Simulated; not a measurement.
# Si_i (6-fold void) in SiC (P6_3mc), charge +2, part 2 of 2

Aim: the structure, spin and electronic states of Si_i (6-fold void) in SiC (P6_3mc) with charge +2. The model is a cell of 108 host atoms with 1 Si put in.

Plane-wave PAW DFT, r2SCAN and PBEsol; relaxation and single points of a defect supercell at fixed charge in a uniform background.

So far: The structure; Relaxing the atoms, r2SCAN.

### 3. Levels and charges at this geometry

Level of this step: plane-wave PAW DFT, r2SCAN; single point of a charged defect supercell on the structure relaxed with r2SCAN; PAW set soft_1.

Defect states can disperse in a cell of this size, so the energy is taken again at a 2×2×2 shifted mesh, on the relaxed structure. This run also reports how far each state near the gap is spread.

The sampling is now a 2×2×2 shifted mesh.

Contents of qp2.point/input.yaml:

```yaml
crystal:
  checkpoint: "../qp2.relax.run"
  host: checkpoint
total_charge: 2
basis:
  ecutwfc: 500
  xc_grid: 2
hamiltonian:
  xc: r2scan
  pseudopotentials: { kind: paw, paw: { folder: soft_1 } }
kpoints:
  mp_grid: { grid: [2, 2, 2], shift: [0.5, 0.5, 0.5] }
scf:
  occupations: { method: fermi_dirac, width: 0.01 }
  max_iter: 80
output:
  forces: true
  eigenvalues: true
  charged_corrections:
    epsilon: [7.09, 7.09, 7.35]
    static_epsilon: [10.43, 10.43, 10.95]
    defect_position: [0.111111, 0.222222, 0.437048]
  eigenstates: { localisation: true }
  populations: true
checkpoint:
  read: "../qp2.relax.run"
  write: "../qp2.point.run"
  compress: false
  write_wavefunctions: false
  write_every: 100000
```

The run is started by

```
$ dft run input.yaml --threads 4 --pin off --max-ram 15073MiB --backend cpu --events-out ev --progress --plain --runs-dir out
```

Numbers of over 12 decimals in the logs are rounded to 6 here.

Log:

```text
[...]
crystal.checkpoint: the structure is that of <dir>, a `relax` run, at its step 8: its result, under r2scan at a charge of 2 e; 109 atoms read, 0 with a starting moment; crystal.structure_sha256 for this input is
[...]
Crystal: 109 atoms, lattice volume = 1116.095 Å³
Basis set: ecut = 500 eV, 28399 PW (Γ), exchange–correlation on 144×144×240 points (8 copies of the dense FFT grid, shifted against one another)
Bands: 326, of which v1, the nominal top of the filled ones, is band 217 counted from 1 (216 counted from 0)
Symmetry: 1 space group operations
[...]
k-points: 4 of 8 (time reversal used)
[...]
SCF iter   6: F=-48784.879542 eV  HF=-48784.879542 eV  |F-HF|=1.92e-8  |Δ(HF+E_count)|=   1.57e-7  Δρ=2.38e-6  dr2=7.30e-8  dr2_τ=6.56e-9  ethr=2.30e-11  ⟨swp⟩=8.8  Hψ=7223  notcnv=0
SCF 1 converged in 6 iterations: F = -48784.879542 eV  dr2 = 7.30e-8
[...]
SCF converged after 6 iterations
Free energy (F): -48784.879542 eV
[...]
Internal energy: -48784.879542 eV  (E = F + TS)
E sigma→0 (E₀):  -48784.879542 eV
Fermi energy:    11.306733 eV
[...]
--- Forces (eV/Å), atoms counted from 1 ---
  atom   1  Si     0.03622150    -0.01534020     0.03631220
  atom   2  Si     0.05018650    -0.02881804    -0.00525717
  [... 2 atoms left out ...]
  atom   5  Si     0.07725273     0.05840236     0.00705082
  [... 2 atoms left out ...]
  atom   8  C      0.02073717     0.17990868     0.09649576
  [... 2 atoms left out ...]
  atom  11  C     -0.03500603     0.00922290    -0.01720002
  [... 5 atoms left out ...]
  atom  17  Si     0.07376963    -0.04871349    -0.04075215
  [... 2 atoms left out ...]
  atom  20  C      0.14770612    -0.08431038    -0.00898989
  [... 2 atoms left out ...]
  atom  23  C      0.01897667    -0.00663436    -0.09350877
  [... 29 atoms left out ...]
  atom  53  Si    -0.00889901    -0.08562199     0.02096891
  [... 2 atoms left out ...]
  atom  56  C     -0.13920679    -0.12407794     0.10222152
  [... 26 atoms left out ...]
  atom  83  C     -0.00212732     0.00977517    -0.09386243
  [... 25 atoms left out ...]
  atom 109  Si    -0.02449808     0.00802087     0.03149727
  max |Σ_I F_I| component: 1.13e-2 eV/Å
[...]
F Makov-Payne    = n/a  (the rows are of the electrons' constant alone; dft place-levels tells what screens the charge)
[...]
--- Band table (eV) ---
[...]
[... further k-points left out ...]
--- Löwdin populations: 109 sites ---
  site symbol       q [e]
     0     Si      2.9179
     1     Si      2.9096
  [... 2 atoms left out ...]
     4     Si      2.9491
  [... 2 atoms left out ...]
     7      C      4.9113
  [... 2 atoms left out ...]
    10      C      4.9452
  [... 5 atoms left out ...]
    16     Si      2.9469
  [... 2 atoms left out ...]
    19      C      4.9106
  [... 2 atoms left out ...]
    22      C      4.9461
  [... 29 atoms left out ...]
    52     Si      2.9495
  [... 2 atoms left out ...]
    55      C      4.9115
  [... 26 atoms left out ...]
    82      C      4.9461
  [... 25 atoms left out ...]
   108     Si      3.2460
  spilling = 0.010693 (of n_electrons = 434.000000)
```

It took 3.1 min on 4 threads of Arm Neoverse V2, shared host; peak memory 8 GiB.

Under r2SCAN at a 2×2×2 shifted mesh the largest force component on this structure is 0.18 eV/Å, so it isn't at rest in these settings.

From eigenstates.tsv, first k-point; energies on the run's zero. The participation number counts the atoms that a state is spread over, of 109; bands count from 0.

```
spin  band  energy (eV)  occupation  participation  largest share on  share
both   211        8.919        2.00           56.0               C19   0.03
both   212        9.093        2.00           68.6               C19   0.03
both   213        9.132        2.00           64.6               C33   0.03
both   214        9.239        2.00           68.5              C103   0.03
both   215        9.365        2.00           56.5               C43   0.03
both   216       10.744        2.00           13.3             Si109   0.23
both   217       12.142        0.00           59.5               Si2   0.04
both   218       12.250        0.00           57.6              Si74   0.04
both   219       12.580        0.00           62.4               Si5   0.04
both   220       12.725        0.00           89.6               Si2   0.02
both   221       12.970        0.00           89.5              Si14   0.03
```

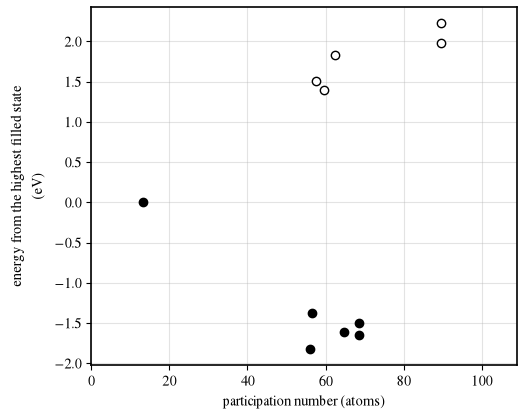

States next to the filling edge at the first k-point: energy against spread. Filled marks are occupied, open marks empty.

Under r2SCAN at the first k-point of a 2×2×2 shifted mesh, the highest filled state is spread over 13 of 109 atoms, and the lowest empty one, 1.40 eV above it, is spread over 60 of 109 atoms.

Valence electrons by atom (Löwdin), nearest atoms first, with the excess over far atoms of the same element, which can also hold differences between inequivalent host sites (the log counts sites from 0):

```
 atom  distance from the centre (Å)  electrons  excess
Si109                          0.36      3.246   0.321
  C56                          2.01      4.912  -0.060
   C8                          2.01      4.911  -0.060
  C20                          2.02      4.911  -0.061
 Si53                          2.10      2.950   0.024
  Si5                          2.10      2.949   0.024
 Si17                          2.11      2.947   0.022
  C11                          2.45      4.945  -0.026
```

### 4. Single point on the relaxed structure, PBEsol

PBEsol on the same structure is run to see how far the result rests on the functional, though not on the errors that semilocal functionals share. This run also reports how far each state near the gap is spread.

Contents of qp2.pbesol/input.yaml:

```yaml
crystal:
  checkpoint: "../qp2.relax.run"
  host: checkpoint
total_charge: 2
basis:
  ecutwfc: 420
  xc_grid: 2
hamiltonian:
  xc: pbesol
  pseudopotentials: { kind: paw, paw: { folder: soft_1 }, xc_functional: pbe }
kpoints:
  mp_grid: { grid: [2, 2, 2], shift: [0.5, 0.5, 0.5] }
scf:
  occupations: { method: fermi_dirac, width: 0.01 }
  max_iter: 80
output:
  forces: true
  eigenvalues: true
  charged_corrections:
    epsilon: [7.09, 7.09, 7.35]
    static_epsilon: [10.43, 10.43, 10.95]
    defect_position: [0.111111, 0.222222, 0.437048]
  eigenstates: { localisation: true }
  populations: true
  band_densities: [{ bands: [v1, v1] }, { bands: [c1, c1] }]
  write_density: true
  write_potential: true
  volumetric_format: npy
checkpoint:
  write: "../qp2.pbesol.run"
  compress: false
  write_wavefunctions: false
  write_every: 100000
```

Log:

```text
[...]
Crystal: 109 atoms, lattice volume = 1116.095 Å³
Basis set: ecut = 420 eV, 21747 PW (Γ), exchange–correlation on 128×128×216 points (8 copies of the dense FFT grid, shifted against one another)
Bands: 326, of which v1, the nominal top of the filled ones, is band 217 counted from 1 (216 counted from 0)
Symmetry: 1 space group operations
[...]
k-points: 4 of 8 (time reversal used)
[...]
SCF iter   1: F=—  HF=-47627.139862 eV  |F-HF|=—  |Δ(HF+E_count)|=         —  Δρ=1.36e-1  dr2=2.53e2  ethr=3.10e-3  ⟨swp⟩=6.0  Hψ=6013  notcnv=0  defer=309
[...]
SCF iter   8: F=-47546.588956 eV  HF=-47546.588956 eV  |F-HF|=1.93e-8  |Δ(HF+E_count)|=   5.38e-8  Δρ=2.43e-6  dr2=8.33e-8  ethr=2.30e-11  ⟨swp⟩=22.5  Hψ=14357  notcnv=0
SCF 1 converged in 8 iterations: F = -47546.588956 eV  dr2 = 8.33e-8
[...]
SCF converged after 8 iterations
Free energy (F): -47546.588956 eV
[...]
max |Σ_I F_I| component: 7.73e-5 eV/Å
[...]
--- Band table (eV) ---
[...]
[... further k-points left out ...]
--- Löwdin populations: 109 sites ---
  site symbol       q [e]
     0     Si      2.9851
     1     Si      2.9701
[...]
4     Si      3.0079
[...]
7      C      4.8565
[...]
10      C      4.8862
[...]
16     Si      3.0057
[...]
19      C      4.8556
[...]
22      C      4.8873
  [... 29 atoms left out ...]
    52     Si      3.0083
  [... 2 atoms left out ...]
    55      C      4.8567
  [... 26 atoms left out ...]
    82      C      4.8874
  [... 25 atoms left out ...]
   108     Si      3.2652
  spilling = 0.010091 (of n_electrons = 434.000000)
--- Band densities, each state counted as filled ---
  window                                       electrons  max residual (eV)  cut levels
  bands: [v1, v1]                               2.000000             2.1e-9           0
  bands: [c1, c1]                               2.000000             4.5e-4           0
[key lines of the parts left out:]
Fermi energy:    11.041090 eV
```

Elapsed: 2.2 min, on 4 threads; peak memory 6.1 GiB; 8.5 min of CPU time.

Under PBEsol at a 2×2×2 shifted mesh the largest force component on this structure is 0.21 eV/Å, so it isn't at rest in these settings.

Under PBEsol at the first k-point of a 2×2×2 shifted mesh, the highest filled state is spread over 14 of 109 atoms, and the lowest empty one, 1.12 eV above it, is spread over 62 of 109 atoms.

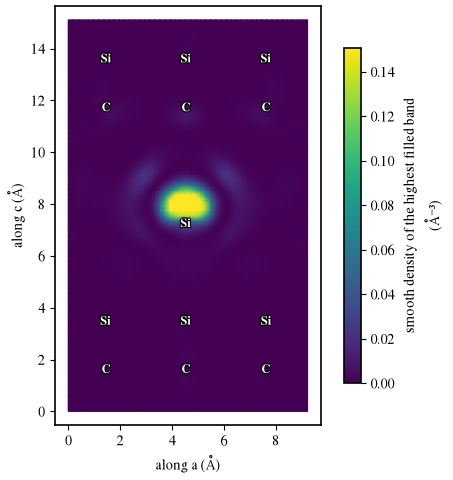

Smooth density of the highest filled band in the ac plane at fractional y = 0.222, through the centre, with atoms of Si and C within 0.45 Å of it.

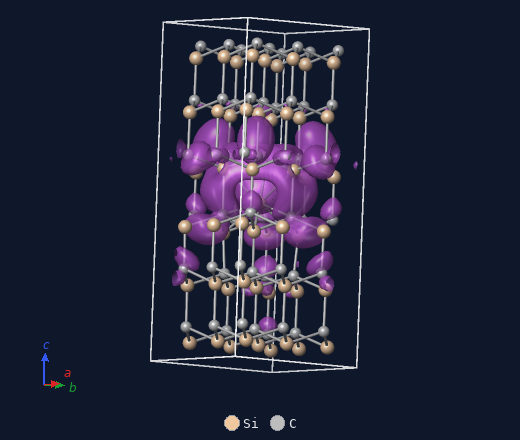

Surface of smooth density of the highest filled band = 0.0055 Å⁻³, which holds about 70 % of the integral of its size.

From the caveats of place-levels on the r2SCAN run of this state at a 2×2×2 shifted mesh, each cut to its opening words:

- charge +2: it parts from the run at its places by a charge that spreads by about 3.1 Å along one vector (1.4 Å or more is wide), by its potential at epsilon [7.09, 7.09, [...]
- charge +2: its sublattices stand up to 0.0450 Å off the host's, which by the two runs' forces adds about +0.01 eV to its energy against the host's, and moves the band [...]

### 5. What came out

- charge: +2
- total moment: none, the run has no spin polarisation
- energy gained in the first finished relaxation of this state as set up: 7.46 eV, from the start as set up
- largest displacement from the places given at the start (r2SCAN): 0.36 Å
- neighbours of Si109 (r2SCAN): C 1.87, C 1.87, C 1.87, Si 2.31, Si 2.31, Si 2.31, Si 2.36, Si 2.36, Si 2.36 Å
- highest filled state at the first k-point (r2SCAN, 2×2×2 shifted mesh): spread over 13 of 109 atoms
- lowest empty state at the first k-point (r2SCAN, 2×2×2 shifted mesh): 1.40 eV above it, spread over 60 of 109 atoms
- highest filled state at the first k-point (PBEsol, 2×2×2 shifted mesh): spread over 14 of 109 atoms
- lowest empty state at the first k-point (PBEsol, 2×2×2 shifted mesh): 1.12 eV above it, spread over 62 of 109 atoms

At charge +2 the cell relaxes by 7.46 eV from its start (a figure that depends in part on that start) in its first finished relaxation; after the last one (r2SCAN) atoms stand up to 0.36 Å from the places given at the start; at the first k-point (r2SCAN, 2×2×2 shifted mesh) the highest filled state is spread over 13 of 109 atoms and the lowest empty one lies 1.40 eV above it. place-levels (r2SCAN) holds charge +2 at 0 μB, and puts (+3/+2) at 0.46 eV and (+2/+1) at 2.00 eV above the valence top, with a gap of 2.37 eV. The energy fell by 7.457 eV from the randomly displaced start; against the sites as typed, Si109 ends farthest off, by 0.36 Å, once the mean shift is taken out. Under r2SCAN at a 2×2×2 shifted mesh the largest force component on this structure is 0.18 eV/Å, so it isn't at rest in these settings. Against a neutral run at the same places, place-levels reads the difference in charge as wide (3.09 Å where it is widest against the cell, wide from 1.39 Å); the carrier so read can be that of either run. Limits (r2SCAN results): r2SCAN makes the gap too small and tends to spread out bound carriers; force components of up to 0.18 eV/Å remain in a run at the final settings.

[Logs are printed without paths, hosts, clocks, repeated set-up lines and the standing remarks that a program may print on its own settings, such as how far it seeks lower states.]

[Hosts, paths, dates, database ids (printed as entryN), source tags and the programs' standing remarks are cut or masked in the printed files.]

[A defect's name tells the site on which it was built; relaxed atoms can leave that site.]

[For some hosts the program warned that the k-mesh of the response run may be too coarse for force constants and the static dielectric constant; such warnings are not shown here.]
